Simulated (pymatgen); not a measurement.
# How thermal motion changes the powder pattern of EuSi₂

EuSi₂ (space group I4₁/amd, No. 141); a = 4.304 Å and c = 13.650 Å. The lines were computed for Cu Kα₁ radiation (1.5406 Å) by kinematic theory, once with the atoms at rest and then with B factors that average 0.95 Å², 1.90 Å² and 3.80 Å². Each pattern is scaled to its strongest line; the right panel compares each line with its height for atoms at rest, relative to the line at the lowest angle.

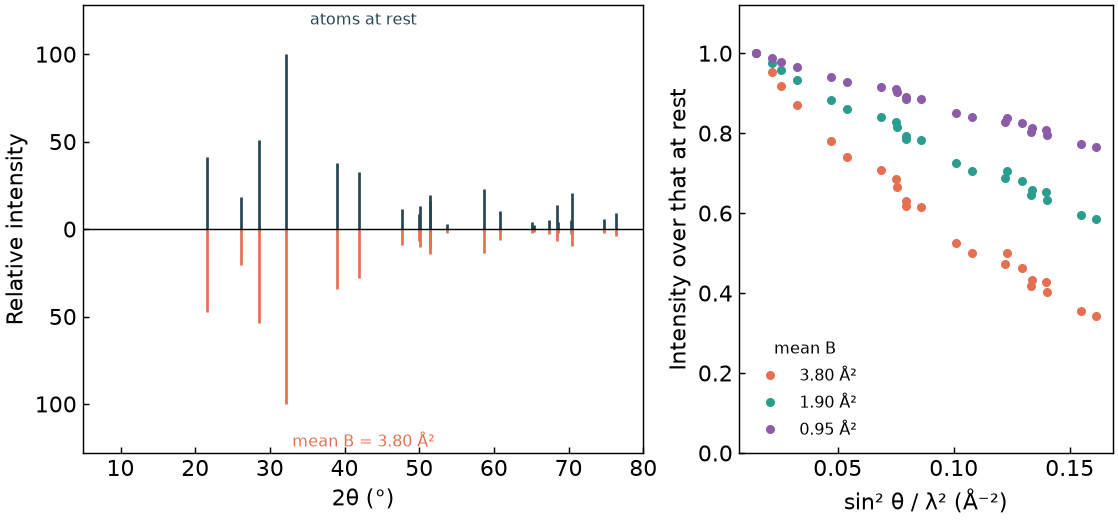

Thermal motion leaves every line where it is and weakens it by exp(−2B sin² θ/λ²), the more the higher the angle. (1 1 10) at 76.41°, the line at the highest angle that all runs share, keeps 34 % of its intensity when B averages 3.80 Å², measured against (101) at 21.63°. The formula with that mean B gives 33 %.

Run times and hardware (pymatgen, X-ray powder pattern, EuSi2): 4 runs, 2.3 to 2.8 s each, on 1 thread of AMD EPYC 9R14 (Zen 4), shared host.
